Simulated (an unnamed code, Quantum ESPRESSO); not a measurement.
# Lattice dynamics of AgI (F-43m) in two programs

Aim: the phonon dispersion of AgI (F-43m), checked by a second program.

Method: DFT PBE, scalar-relativistic, plane waves, PseudoDojo norm-conserving pseudopotentials, in Quantum ESPRESSO 7.5.

The database entry behind the starting cell differs from later determinations by our own check (about 0.3 % short), so it need not match the best structure at ambient conditions.

### 1. Starting point

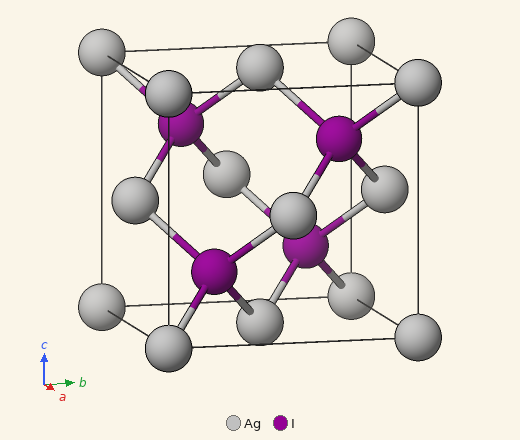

The cell as given, slightly off an axis (silver light grey, iodine purple). This picture shows the conventional cell, with its axes. Bonds to atoms that aren't drawn are left out. Some periodic images of atoms are drawn too.

As a file:

```cif
data_structure
_symmetry_space_group_name_H-M 'F-43m'
_symmetry_Int_Tables_number 216
_cell_length_a 6.4730
_cell_length_b 6.4730
_cell_length_c 6.4730
_cell_angle_alpha 90.000
_cell_angle_beta 90.000
_cell_angle_gamma 90.000
_cell_volume 271.22
loop_
_atom_site_label
_atom_site_type_symbol
_atom_site_symmetry_multiplicity
_atom_site_Wyckoff_symbol
_atom_site_fract_x
_atom_site_fract_y
_atom_site_fract_z
_atom_site_occupancy
Ag1 Ag 4 a 0.00000 0.00000 0.00000 1
I1 I 4 d 0.25000 0.25000 0.75000 1
```

### 2. A probe with smearing

Before anything dear is run, a loose run with smearing shows whether this is a metal and how far the cell is from rest.

Contents of probe.in:

```
 &control
    calculation='scf',
    prefix='x',
    outdir='./tmp',
    pseudo_dir='./pseudo',
    tprnfor=.true.,
    tstress=.true.,
    verbosity='high',
 /
 &system
    ibrav=2,
    celldm(1)=12.2321972,
    nat=2,
    ntyp=2,
    ecutwfc=82.0,
    occupations='smearing',
    smearing='gaussian',
    degauss=0.01,
 /
 &electrons
    conv_thr=1.0d-07,
    mixing_beta=0.7,
    electron_maxstep=100,
 /
ATOMIC_SPECIES
 Ag    107.8682  Ag.upf
 I     126.9045  I.upf
ATOMIC_POSITIONS crystal
 Ag     0.000000000   0.000000000   0.000000000
 I      0.250000000   0.250000000   0.250000000
K_POINTS automatic
 6 6 6 0 0 0
```

Run with:

```console
> OMP_NUM_THREADS=1 mpirun -n 4 pw.x -nk 4 -in probe.in > probe.out
```

Output:

```text
[banners, grids, parts of the stress and lines that vanish by symmetry left out]
Program PWSCF v.7.5
     bravais-lattice index     =            2
     lattice parameter (alat)  =      12.2322  a.u.
[...]
kinetic-energy cutoff     =      82.0000  Ry
     charge density cutoff     =     328.0000  Ry
     scf convergence threshold =      1.0E-07
[...]
Exchange-correlation= PBE
                           (   1   4   3   4   0   0   0)
[...]
24 Sym. Ops. (no inversion) found
[...]
(     0          1          0      )
                  (     0          0          1      )
[...]
(  0.0000000  1.0000000  0.0000000 )
                  (  0.0000000  0.0000000  1.0000000 )
[...]
(     1          0         -1      )
                  (     0          0         -1      )
[...]
(  0.0000000  1.0000000  0.0000000 )
[...]
(    -1          0          1      )
                  (    -1          0          0      )
[...]
(  0.0000000  0.0000000  1.0000000 )
                  (  0.0000000 -1.0000000  0.0000000 )
[...]
number of k points=    16  Gaussian smearing, width (Ry)=  0.0100
[...]
End of self-consistent calculation
[...]
the Fermi energy is     6.3569 ev
!    total energy              =    -335.95241311 Ry
[...]
convergence has been achieved in   7 iterations
[...]
atom    1 type  1   force =     0.00000000    0.00000000    0.00000000
     atom    2 type  2   force =     0.00000000    0.00000000    0.00000000
[...]
Total force =     0.000000     Total SCF correction =     0.000000
[...]
total   stress  (Ry/bohr**3)                   (kbar)     P=       20.11
[...]
XML data file, charge density, pseudopotentials, collected wavefunctions

   JOB DONE.
```

The job ended after 8.8 s (4 MPI ranks of Arm Neoverse V1, shared host; 35 s of CPU time).

This step gave:

| Quantity | Value |
| --- | --- |
| volume per atom | 33.90 Å³ |
| pressure | 2.011 GPa |
| gap on the k-mesh | 1.333 eV |

A gap of 1.3 eV opens on this mesh, so the crystal is taken as an insulator; the start stands at 2.0 GPa.

### 3. Relaxing the cell and atoms

Frequencies change by per cents with a per cent of volume, so the structure is first brought to rest at this level of theory.

Contents of relax.in:

```
 &control
    calculation='vc-relax',
    prefix='x',
    outdir='./tmp',
    pseudo_dir='./pseudo',
    tprnfor=.true.,
    tstress=.true.,
    forc_conv_thr=2.0d-05,
    etot_conv_thr=1.0d-07,
    nstep=40,
 /
 &system
    ibrav=2,
    celldm(1)=12.2321972,
    nat=2,
    ntyp=2,
    ecutwfc=82.0,
    occupations='fixed',
    nbnd=15,
 /
 &electrons
    conv_thr=1.0d-11,
    mixing_beta=0.7,
    electron_maxstep=100,
 /
 &ions
 /
 &cell
    press_conv_thr=0.1,
 /
ATOMIC_SPECIES
 Ag    107.8682  Ag.upf
 I     126.9045  I.upf
ATOMIC_POSITIONS crystal
 Ag     0.000000000   0.000000000   0.000000000
 I      0.250000000   0.250000000   0.250000000
K_POINTS automatic
 6 6 6 0 0 0
```

Run with:

```console
> OMP_NUM_THREADS=1 mpirun -n 4 pw.x -nk 4 -in relax.in > relax.out
```

Output:

```text
[banners, grids, parts of the stress and lines that vanish by symmetry left out]
[banner, memory and clock lines left out]
Program PWSCF v.7.5

[...]
kinetic-energy cutoff     =      82.0000  Ry
     charge density cutoff     =     328.0000  Ry
     scf convergence threshold =      1.0E-11
[...]
energy convergence thresh.=      1.0E-07
     force convergence thresh. =      2.0E-05
     press convergence thresh. =      1.0E-01
     Exchange-correlation= PBE
                           (   1   4   3   4   0   0   0)
[...]
24 Sym. Ops. (no inversion) found
[...]
number of k points=    16
[...]
End of self-consistent calculation
[...]
highest occupied, lowest unoccupied level (ev):     5.7752    7.1088
!    total energy              =    -335.95241314 Ry
[...]
convergence has been achieved in  10 iterations
[...]
atom    1 type  1   force =    -0.00000000   -0.00000000    0.00000000
     atom    2 type  2   force =     0.00000000   -0.00000000    0.00000000
     Total force =     0.000000     Total SCF correction =     0.000000
[...]
total   stress  (Ry/bohr**3)                   (kbar)     P=       20.61
[...]
number of bfgs steps    =   0
[...]
CELL_PARAMETERS (alat= 12.23219720)
[...]
ATOMIC_POSITIONS (crystal)
Ag               0.0000000000       -0.0000000000       -0.0000000000
I                0.2500000000        0.2500000000        0.2500000000
[...]
New effective cutoffs (rho, wfc):  325.68   81.43
[...]
End of self-consistent calculation
[...]
highest occupied, lowest unoccupied level (ev):     5.6307    6.9646
!    total energy              =    -335.95302454 Ry
[...]
convergence has been achieved in   6 iterations
[...]
atom    1 type  1   force =     0.00000000    0.00000000    0.00000000
     atom    2 type  2   force =    -0.00000000    0.00000000   -0.00000000
     Total force =     0.000000     Total SCF correction =     0.000000
[...]
total   stress  (Ry/bohr**3)                   (kbar)     P=       16.72
[...]
number of bfgs steps    =   1
[...]
WARNING: bfgs curvature condition failed, Theta= 0.979
[...]
CELL_PARAMETERS (alat= 12.23219720)
[...]
ATOMIC_POSITIONS (crystal)
Ag               0.0000000000        0.0000000000       -0.0000000000
I                0.2500000000        0.2500000000        0.2500000000
[...]
New effective cutoffs (rho, wfc):  323.19   80.80
[...]
End of self-consistent calculation
[...]
highest occupied, lowest unoccupied level (ev):     5.4743    6.8086
!    total energy              =    -335.95355774 Ry
[...]
convergence has been achieved in   7 iterations
[...]
atom    1 type  1   force =     0.00000000    0.00000000    0.00000000
     atom    2 type  2   force =    -0.00000000   -0.00000000   -0.00000000
     Total force =     0.000000     Total SCF correction =     0.000000
[...]
total   stress  (Ry/bohr**3)                   (kbar)     P=       12.67
[...]
number of bfgs steps    =   2
[...]
CELL_PARAMETERS (alat= 12.23219720)
[...]
ATOMIC_POSITIONS (crystal)
[...]
New effective cutoffs (rho, wfc):  319.51   79.89
[...]
End of self-consistent calculation
[...]
total   stress  (Ry/bohr**3)                   (kbar)     P=        7.01
[...]
number of bfgs steps    =   3
[...]
CELL_PARAMETERS (alat= 12.23219720)
[...]
ATOMIC_POSITIONS (crystal)
[...]
New effective cutoffs (rho, wfc):  314.93   78.74
[...]
End of self-consistent calculation
[...]
highest occupied, lowest unoccupied level (ev):     4.9601    6.2972
!    total energy              =    -335.95435726 Ry
[...]
convergence has been achieved in   9 iterations
[...]
atom    1 type  1   force =     0.00000000    0.00000000   -0.00000000
     atom    2 type  2   force =    -0.00000000   -0.00000000    0.00000000
     Total force =     0.000000     Total SCF correction =     0.000000
[...]
total   stress  (Ry/bohr**3)                   (kbar)     P=        0.47
[...]
number of bfgs steps    =   4
[...]
CELL_PARAMETERS (alat= 12.23219720)
[...]
ATOMIC_POSITIONS (crystal)
[...]
New effective cutoffs (rho, wfc):  314.60   78.66
[...]
End of self-consistent calculation
[...]
highest occupied, lowest unoccupied level (ev):     4.9399    6.2771
!    total energy              =    -335.95435851 Ry
[...]
convergence has been achieved in   7 iterations
[...]
atom    1 type  1   force =     0.00000000    0.00000000    0.00000000
     atom    2 type  2   force =     0.00000000    0.00000000    0.00000000
     Total force =     0.000000     Total SCF correction =     0.000000
[...]
total   stress  (Ry/bohr**3)                   (kbar)     P=        0.02
[...]
number of bfgs steps    =   5
[...]
small trust_radius: resetting bfgs history
[...]
CELL_PARAMETERS (alat= 12.23219720)
[...]
ATOMIC_POSITIONS (crystal)
[...]
New effective cutoffs (rho, wfc):  314.60   78.66
[...]
End of self-consistent calculation
[...]
highest occupied, lowest unoccupied level (ev):     4.9398    6.2770
!    total energy              =    -335.95435851 Ry
[...]
convergence has been achieved in   2 iterations
[...]
atom    1 type  1   force =     0.00000000    0.00000000    0.00000000
     atom    2 type  2   force =    -0.00000000    0.00000000   -0.00000000
     Total force =     0.000000     Total SCF correction =     0.000000
[...]
total   stress  (Ry/bohr**3)                   (kbar)     P=        0.02
[...]
bfgs converged in   7 scf cycles and   6 bfgs steps
[...]
End of BFGS Geometry Optimization
     Final enthalpy           =    -335.9543585086 Ry
     File ./tmp/x.bfgs deleted, as requested
[...]
CELL_PARAMETERS (alat= 12.23219720)
[...]
ATOMIC_POSITIONS (crystal)
Ag               0.0000000000        0.0000000000       -0.0000000000
I                0.2500000000        0.2500000000        0.2500000000
[...]
Final scf calculation at the relaxed structure.
[...]
kinetic-energy cutoff     =      82.0000  Ry
     charge density cutoff     =     328.0000  Ry
     scf convergence threshold =      1.0E-13
[...]
press convergence thresh. =      1.0E-01
     Exchange-correlation= PBE
                           (   1   4   3   4   0   0   0)
[...]
24 Sym. Ops. (no inversion) found
[...]
number of k points=    16
[...]
c_bands:  1 eigenvalues not converged
[...]
End of self-consistent calculation
[...]
highest occupied, lowest unoccupied level (ev):     4.9398    6.2770
!    total energy              =    -335.95453978 Ry
[...]
convergence has been achieved in  12 iterations
[...]
atom    1 type  1   force =    -0.00000000    0.00000000   -0.00000000
     atom    2 type  2   force =     0.00000000   -0.00000000    0.00000000
     Total force =     0.000000     Total SCF correction =     0.000000
[...]
total   stress  (Ry/bohr**3)                   (kbar)     P=        0.87
[...]
XML data file, charge density, pseudopotentials, collected wavefunctions
```

Wall time 64 s (4 MPI ranks).

The steps of the relaxation:

```
step  energy less that of the first step (eV)  largest force (eV/Å)  pressure (GPa)  volume (Å³)
   1                                   0.0000                0.0000            2.06        67.80
   2                                  -0.0083                0.0000            1.67        68.52
   3                                  -0.0156                0.0000            1.27        69.31
   4                                  -0.0229                0.0000            0.70        70.51
   5                                  -0.0265                0.0000            0.05        72.06
   6                                  -0.0265                0.0000            0.00        72.17
   7                                  -0.0265                0.0000            0.00        72.17
   8                                  -0.0289                0.0000            0.09        72.17
```

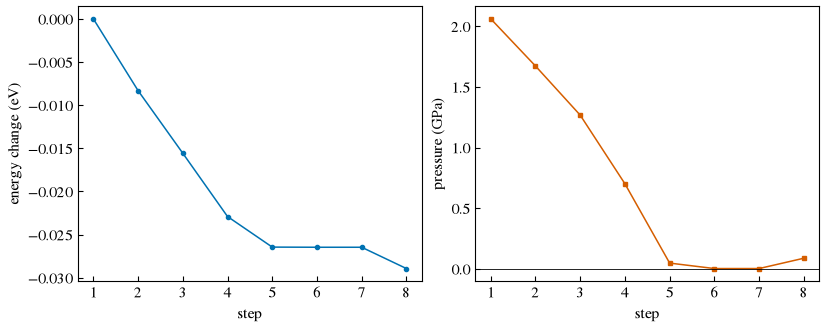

Energy and pressure along the relaxation.

```
conventional cell, symmetrised  before  after  change
                         a (Å)   6.473  6.609  +2.1 %
                         b (Å)   6.473  6.609  +2.1 %
                         c (Å)   6.473  6.609  +2.1 %
              volume (Å³/atom)   33.90  36.08  +6.4 %
```

The relaxed structure:

```
Ag I
1.0
    -3.30451    0.00000    3.30451
     0.00000    3.30451    3.30451
    -3.30451    3.30451    0.00000
Ag I
1 1
Direct
  0.00000 0.00000 0.00000
  0.25000 0.25000 0.25000
```

The last row of the table of steps is pw.x's closing run on a basis chosen anew for the final cell, so its energy can jump.

This step gave:

```
volume per atom   : 36.08 Å³
pressure          : 0.08700 GPa
gap on the k-mesh : 1.337 eV
```

The volume changes by +6.4 % from the cell with which this run began.

### 4. Self-consistent run for the response

The response is built on this ground state, so it is converged far tighter than an energy would need. With a gap, occupations are fixed, which also allows the response to an electric field.

Contents of scf.in:

```
 &control
    calculation='scf',
    prefix='x',
    outdir='./tmp',
    pseudo_dir='./pseudo',
    tprnfor=.true.,
    tstress=.true.,
 /
 &system
    ibrav=2,
    celldm(1)=12.48924004,
    nat=2,
    ntyp=2,
    ecutwfc=82.0,
    occupations='fixed',
    nbnd=15,
 /
 &electrons
    conv_thr=1.0d-12,
    mixing_beta=0.7,
    electron_maxstep=100,
 /
ATOMIC_SPECIES
 Ag    107.8682  Ag.upf
 I     126.9045  I.upf
ATOMIC_POSITIONS crystal
 Ag     0.000000000   0.000000000   0.000000000
 I      0.250000000   0.250000000   0.250000000
K_POINTS automatic
 6 6 6 0 0 0
```

Run with:

```console
> OMP_NUM_THREADS=1 mpirun -n 4 pw.x -nk 4 -in scf.in > scf.out
```

Output:

```text
[banners, grids, parts of the stress and lines that vanish by symmetry left out]
[banner, memory and clock lines left out]
Program PWSCF v.7.5

[...]
kinetic-energy cutoff     =      82.0000  Ry
     charge density cutoff     =     328.0000  Ry
     scf convergence threshold =      1.0E-12
[...]
Exchange-correlation= PBE
                           (   1   4   3   4   0   0   0)
[...]
24 Sym. Ops. (no inversion) found
[...]
number of k points=    16
[...]
End of self-consistent calculation
[...]
highest occupied, lowest unoccupied level (ev):     4.9398    6.2770
!    total energy              =    -335.95453978 Ry
[...]
convergence has been achieved in  10 iterations
[...]
atom    1 type  1   force =    -0.00000000    0.00000000   -0.00000000
     atom    2 type  2   force =     0.00000000   -0.00000000    0.00000000
     Total force =     0.000000     Total SCF correction =     0.000000
[...]
total   stress  (Ry/bohr**3)                   (kbar)     P=        0.87
[...]
XML data file, charge density, pseudopotentials, collected wavefunctions
```

Run time: 14 s. Hardware: 4 MPI ranks; 56 s of CPU time.

The cell stands at 0.087 GPa, close enough for phonons.

[end of part 1 of 4]

[Host names and launcher messages were left out of these logs when they were recorded.]

[Logs are printed without paths, hosts, clocks, repeated set-up lines and the standing remarks that a program may print on its own settings, such as how far it seeks lower states.]

[Hosts, paths, dates, database ids (printed as entryN), source tags and the programs' standing remarks are cut or masked in the printed files.]
